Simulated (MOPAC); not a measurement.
**AM1 run of C5H12S (ethyl isopropyl sulfide)**

Aim: the adiabatic ionisation energy of C5H12S (ethyl isopropyl sulfide) at AM1, from 2 runs. 

The results are computed with MOPAC 23.2.5.

**Measured values to compare with.**

CRC Handbook of Chemistry and Physics quotes, for the gas at 298.15 K: heat of formation -28.3 kcal/mol.

How close the calculation comes is told below.

## Step 1: The molecule

The species is C5H12S (18 atoms), meant as a singlet with charge 0. As SMILES, `CCSC(C)C`. All atoms were displaced at random from a relaxed shape. The run starts from this shape.

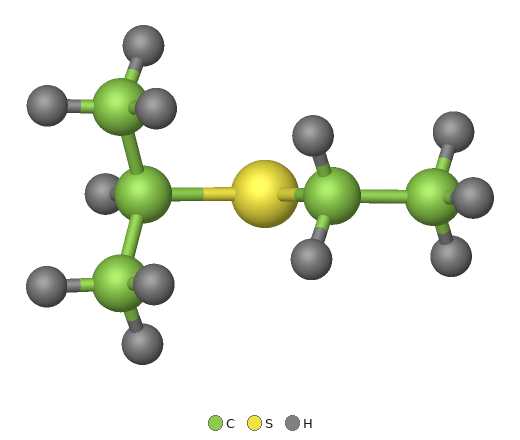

Viewed from a chosen angle; carbon green, sulfur yellow, hydrogen grey.

## Step 2: A structure relaxation at AM1

c5h12s.mop

```
PRECISE SINGLET BONDS GNORM=0.05 DISP CYCLES=300 AM1 AUX(PRECISION=9) THREADS=1
C5H12S charge 0
CCSC(C)C
C      1.051359    -0.130295     2.677230
C      0.594792     0.240221     1.294601
S     -0.094994    -1.240007     0.463019
C     -0.625156    -0.601316    -1.194102
C      0.571843    -0.110881    -2.003762
C     -1.727277     0.453433    -1.059232
H      1.461104     0.738035     3.166799
H      0.237371    -0.538057     3.261399
H      1.873261    -0.916824     2.625145
H     -0.213621     1.011567     1.331025
H      1.401292     0.602966     0.688827
H     -1.038063    -1.504806    -1.654065
H      0.221483     0.051089    -2.999628
H      1.361049    -0.877733    -2.000218
H      0.960628     0.812040    -1.569866
H     -1.344841     1.370449    -0.656032
H     -2.536565     0.064069    -0.409442
H     -2.132756     0.658989    -2.038035
```

Started as:

```
$ mopac c5h12s.mop
```

c5h12s.out:

```text
MOPAC v23.2.5
AM1 CALCULATION RESULTS
[...]
 *  GNORM      - EXIT WHEN GRADIENT NORM DROPS BELOW 0.050
[...]
           Empirical Formula: C5 H12 S  =    18 atoms
      MOLECULAR POINT GROUP   :   C1
[...]
 CYCLE:     1 TIME:   0.004 TIME LEFT:  2.00D  GRAD.:   142.574 HEAT: -18.50241
[...]
 CYCLE:    50 TIME:   0.000 TIME LEFT:  2.00D  GRAD.:     0.049 HEAT: -26.35103
[...]
     SCF FIELD WAS ACHIEVED
[...]
                              SUM =        -26.35103 KCAL/MOL = FINAL HEAT OF FORMATION
          TOTAL ENERGY            =      -1000.75509 EV
          ELECTRONIC ENERGY       =      -4393.33763 EV
          CORE-CORE REPULSION     =       3392.58254 EV
          COSMO AREA              =        152.82 SQUARE ANGSTROMS
          COSMO VOLUME            =        148.77 CUBIC ANGSTROMS
          GRADIENT NORM           =          0.04869          =       0.01148 PER ATOM
          IONIZATION POTENTIAL    =          8.464098 EV
          HOMO LUMO ENERGIES (EV) =         -8.464  0.858
          NO. OF FILLED LEVELS    =         19
          MOLECULAR WEIGHT        =        104.2098         POINT GROUP:  Cs
[...]
                             CARTESIAN COORDINATES
   1    C        1.043039838    -0.172811510     2.632511358
   2    C        0.576176509     0.256821419     1.273000446
   3    S       -0.088850740    -1.175093712     0.470354098
   4    C       -0.607548490    -0.610478792    -1.137985358
   5    C        0.544659722    -0.126788760    -1.979183100
   6    C       -1.703066800     0.420660661    -1.062932204
   7    H        1.464051306     0.702565972     3.186211695
   8    H        0.196534458    -0.592375019     3.229727740
   9    H        1.838739923    -0.953513555     2.551779027
  10    H       -0.205478139     1.050709293     1.355762056
  11    H        1.423514463     0.675368802     0.677292449
  12    H       -1.021062616    -1.556356749    -1.587926500
  13    H        0.199285714     0.081343692    -3.022044969
[...]
              NET ATOMIC CHARGES AND DIPOLE CONTRIBUTIONS
  ATOM NO.   TYPE          CHARGE      No. of ELECS.   s-Pop       p-Pop
    1          C          -0.202666        4.2027     1.22048     2.98218
    2          C          -0.264738        4.2647     1.23028     3.03446
    3          S           0.035417        5.9646     1.85860     4.10598
    4          C          -0.206742        4.2067     1.22192     2.98483
    5          C          -0.209931        4.2099     1.22685     2.98308
    6          C          -0.209931        4.2099     1.22682     2.98311
    7          H           0.079377        0.9206     0.92062
    8          H           0.087953        0.9120     0.91205
    9          H           0.087811        0.9122     0.91219
   10          H           0.096024        0.9040     0.90398
   11          H           0.096073        0.9039     0.90393
   12          H           0.124422        0.8756     0.87558
[...]
 DIPOLE           X         Y         Z       TOTAL
 POINT-CHG.     0.018     0.124    -0.036     0.130
 HYBRID         0.099     1.398    -0.572     1.514
 SUM            0.116     1.522    -0.609     1.643
[...]
 * JOB ENDED NORMALLY *
[...]
```

It took 0.12 s on 1 thread of Intel Xeon 6975P-C (Granite Rapids), shared host.

The path in brief:

```
step  energy from the first frame kept (eV)  largest force (eV/Å)
   0                                 0.0000                2.2327
   2                                -0.2786                1.4705
   4                                -0.3217                0.2562
   6                                -0.3267                0.4391
   8                                -0.3304                0.3251
  10                                -0.3335                0.1904
  12                                -0.3361                0.1322
  14                                -0.3376                0.2026
  16                                -0.3388                0.0842
  18                                -0.3392                0.0416
  20                                -0.3395                0.0288
  22                                -0.3397                0.0175
  24                                -0.3399                0.0191
  26                                -0.3401                0.0268
  28                                -0.3402                0.0099
  30                                -0.3403                0.0061
  32                                -0.3403                0.0041
  34                                -0.3403                0.0041
  36                                -0.3403                0.0044
  38                                -0.3403                0.0047
  40                                -0.3403                0.0038
  42                                -0.3403                0.0049
  44                                -0.3403                0.0050
  46                                -0.3403                0.0029
  48                                -0.3403                0.0010
  49                                -0.3403                0.0009
```

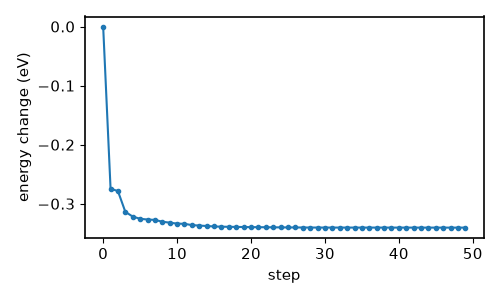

Energy along the run.

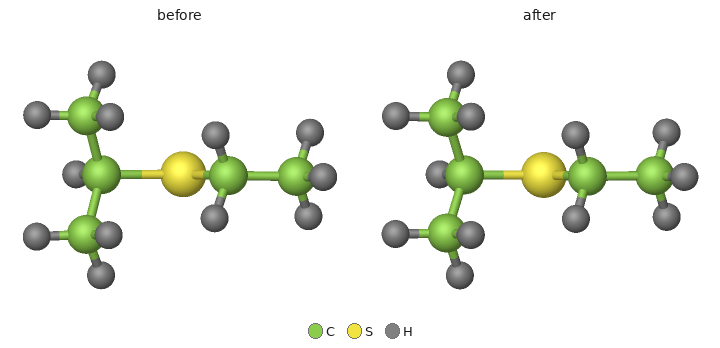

Before and after, at one scale.

After the run. Some bond lengths: C1–C2 1.500 Å, C2–S3 1.771 Å, S3–C4 1.782 Å, C4–C5 1.506 Å, C4–C6 1.506 Å, C1–H7 1.118 Å, C1–H8 1.118 Å, C1–H9 1.118 Å, C2–H10 1.117 Å, C2–H11 1.117 Å, C4–H12 1.126 Å, C5–H13 1.118 Å, C5–H14 1.117 Å, C5–H15 1.117 Å, C6–H16 1.117 Å, C6–H17 1.117 Å. Some angles: C1–C2–S3 107.2°, C2–S3–C4 105.2°, S3–C4–C5 112.5°, S3–C4–C6 112.6°, C5–C4–C6 111.4°, C1–C2–H10 110.7°, C1–C2–H11 110.8°, S3–C2–H10 110.2°, S3–C2–H11 110.2°, C2–C1–H7 110.0°.

## Step 3: The doublet cation: a geometry optimisation at AM1

mol.mop

```
AM1 DISP DOUBLET GNORM=0.05 CHARGE=1 CYCLES=300 THREADS=1 AUX(PRECISION=6)
optimise of C5H12S

C 1.043040 1 -0.172812 1 2.632511 1
C 0.576177 1 0.256821 1 1.273000 1
S -0.088851 1 -1.175094 1 0.470354 1
C -0.607548 1 -0.610479 1 -1.137985 1
C 0.544660 1 -0.126789 1 -1.979183 1
C -1.703067 1 0.420661 1 -1.062932 1
H 1.464051 1 0.702566 1 3.186212 1
H 0.196534 1 -0.592375 1 3.229728 1
H 1.838740 1 -0.953514 1 2.551779 1
H -0.205478 1 1.050709 1 1.355762 1
H 1.423514 1 0.675369 1 0.677292 1
H -1.021063 1 -1.556357 1 -1.587927 1
H 0.199286 1 0.081344 1 -3.022045 1
H 1.352147 1 -0.897442 1 -2.019786 1
H 0.973861 1 0.816391 1 -1.560965 1
H -1.322605 1 1.372931 1 -0.618883 1
H -2.549924 1 0.049522 1 -0.436283 1
H -2.090908 1 0.645677 1 -2.087200 1
```

Started as:

```
$ mopac mol.mop
```

mol.out:

```text
MOPAC v23.2.5
AM1 CALCULATION RESULTS
[...]
 *  GNORM      - EXIT WHEN GRADIENT NORM DROPS BELOW 0.050
[...]
           Empirical Formula: C5 H12 S  =    18 atoms
      MOLECULAR POINT GROUP   :   Cs
[...]
 CYCLE:     1 TIME:   0.008 TIME LEFT:  2.00D  GRAD.:    40.718 HEAT:  159.2746
[...]
 CYCLE:    43 TIME:   0.000 TIME LEFT:  2.00D  GRAD.:     0.046 HEAT:  157.9425
[...]
     SCF FIELD WAS ACHIEVED
[...]
                              SUM =        157.94249 KCAL/MOL = FINAL HEAT OF FORMATION
          TOTAL ENERGY            =       -992.76337 EV
          ELECTRONIC ENERGY       =      -4398.38585 EV
          CORE-CORE REPULSION     =       3405.62249 EV
          COSMO AREA              =        152.25 SQUARE ANGSTROMS
          COSMO VOLUME            =        148.10 CUBIC ANGSTROMS
          GRADIENT NORM           =          0.04575          =       0.01078 PER ATOM
          IONIZATION POTENTIAL    =         15.907543 EV
          ALPHA SOMO LUMO (EV)    =        -16.193 -5.672
          BETA  SOMO LUMO (EV)    =        -15.908 -7.488
          NO. OF ALPHA ELECTRONS  =         19
          NO. OF BETA  ELECTRONS  =         18
          MOLECULAR WEIGHT        =        104.2098         POINT GROUP:  Cs
[...]
                             CARTESIAN COORDINATES
   1    C        1.035839501    -0.186507382     2.627297777
   2    C        0.560748147     0.221079461     1.257034621
   3    S       -0.083666954    -1.144235828     0.454206555
   4    C       -0.601572813    -0.612225245    -1.121510839
   5    C        0.554965923    -0.128937228    -1.965449163
   6    C       -1.701177109     0.420997062    -1.044364500
   7    H        1.458257090     0.708535676     3.154170303
   8    H        0.195615054    -0.583784494     3.248776685
   9    H        1.841659100    -0.959168909     2.566632834
  10    H       -0.205059915     1.046115566     1.347229858
  11    H        1.414100902     0.678331634     0.675889776
  12    H       -1.025196891    -1.549123112    -1.599538880
  13    H        0.198672292     0.038568559    -3.015557532
[...]
              NET ATOMIC CHARGES AND DIPOLE CONTRIBUTIONS
  ATOM NO.   TYPE          CHARGE      No. of ELECS.   s-Pop       p-Pop
    1          C          -0.223959        4.2240     1.22506     2.99890
    2          C          -0.493253        4.4933     1.25480     3.23845
    3          S           0.947050        5.0529     1.83977     3.21318
    4          C          -0.398816        4.3988     1.24929     3.14953
    5          C          -0.228577        4.2286     1.22969     2.99889
    6          C          -0.228558        4.2286     1.22960     2.99896
    7          H           0.140466        0.8595     0.85953
    8          H           0.111336        0.8887     0.88866
    9          H           0.111290        0.8887     0.88871
   10          H           0.186918        0.8131     0.81308
   11          H           0.186653        0.8133     0.81335
   12          H           0.183802        0.8162     0.81620
[...]
 DIPOLE           X         Y         Z       TOTAL
 POINT-CHG.    -0.061    -1.942     0.981     2.177
 HYBRID         0.084     1.508    -0.645     1.643
 SUM            0.023    -0.434     0.336     0.549
[...]
                    (S**2)  =    0.782506
[...]
 * JOB ENDED NORMALLY *
[...]
```

Wall time 0.12 s (1 thread of Intel Xeon 6975P-C (Granite Rapids), shared host).

Step by step:

```
step  energy from the first frame kept (eV)  largest force (eV/Å)
   0                                 0.0000                1.1387
   2                                -0.0427                0.6229
   4                                -0.0544                0.2053
   6                                -0.0552                0.2143
   8                                -0.0566                0.0633
  10                                -0.0569                0.0334
  12                                -0.0571                0.0343
  14                                -0.0572                0.0260
  16                                -0.0572                0.0286
  18                                -0.0573                0.0126
  20                                -0.0573                0.0110
  22                                -0.0574                0.0201
  24                                -0.0575                0.0121
  26                                -0.0576                0.0125
  28                                -0.0577                0.0120
  30                                -0.0577                0.0108
  32                                -0.0577                0.0039
  34                                -0.0577                0.0018
  36                                -0.0578                0.0032
  38                                -0.0578                0.0029
  40                                -0.0578                0.0015
  42                                -0.0578                0.0008
```

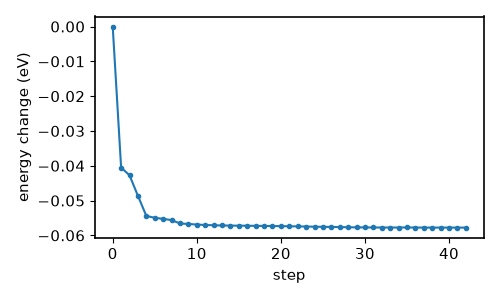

Energy along the run.

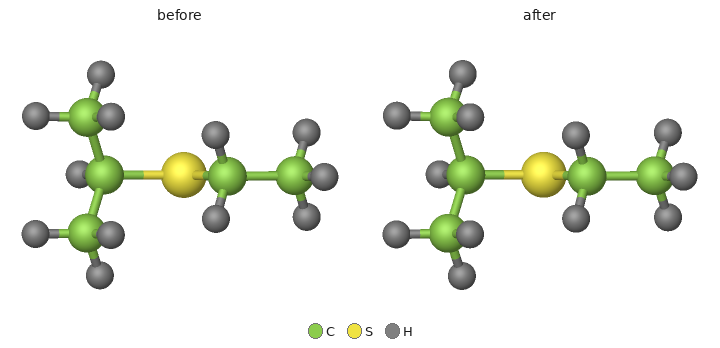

Before and after, at one scale.

After the run. Some bond lengths: C1–C2 1.506 Å, C2–S3 1.710 Å, S3–C4 1.742 Å, C4–C5 1.511 Å, C4–C6 1.511 Å, C1–H7 1.121 Å, C1–H8 1.118 Å, C1–H9 1.118 Å, C2–H10 1.129 Å, C2–H11 1.129 Å, C4–H12 1.134 Å, C5–H13 1.121 Å, C5–H14 1.118 Å, C5–H15 1.118 Å, C6–H16 1.118 Å, C6–H17 1.118 Å. Some angles: C1–C2–S3 109.3°, C2–S3–C4 107.0°, S3–C4–C5 112.0°, S3–C4–C6 112.3°, C5–C4–C6 111.5°, C1–C2–H10 109.8°, C1–C2–H11 109.8°, S3–C2–H10 111.4°, S3–C2–H11 111.5°, C2–C1–H7 109.3°.

## Step 4: Summary of results

Level: AM1.

```
                                                               quantity           value
                                    run 1, AM1: total energy at the end    -36.77707 Eh
                                              run 1, AM1: dipole moment          1.64 D
                                                run 1, AM1: HOMO energy        -8.46 eV
                                                run 1, AM1: LUMO energy         0.86 eV
                                              run 1, AM1: HOMO–LUMO gap         9.32 eV
                                          run 1, AM1: heat of formation  -26.4 kcal/mol
                                doublet cation: total energy at the end    -36.48338 Eh
                             doublet cation: HOMO energy (over α and β)       -15.91 eV
                             doublet cation: LUMO energy (over α and β)        -7.49 eV
                                      doublet cation: heat of formation  157.9 kcal/mol
                                                   doublet cation: ⟨S²⟩           0.783
adiabatic ionisation energy (to the doublet cation, no zero-point term)        7.992 eV
```

The adiabatic ionisation energy (to the doublet cation, no zero-point term) is 7.99 eV (771 kJ/mol). The optimisation (run 1, AM1) took 49 steps and changed the energy by -0.340 eV. The measured heat of formation at 298 K is -28.3 kcal/mol (CRC Handbook of Chemistry and Physics); the method is off by +1.9 kcal/mol. The optimisation (doublet cation) took 42 steps and changed the energy by -0.058 eV.
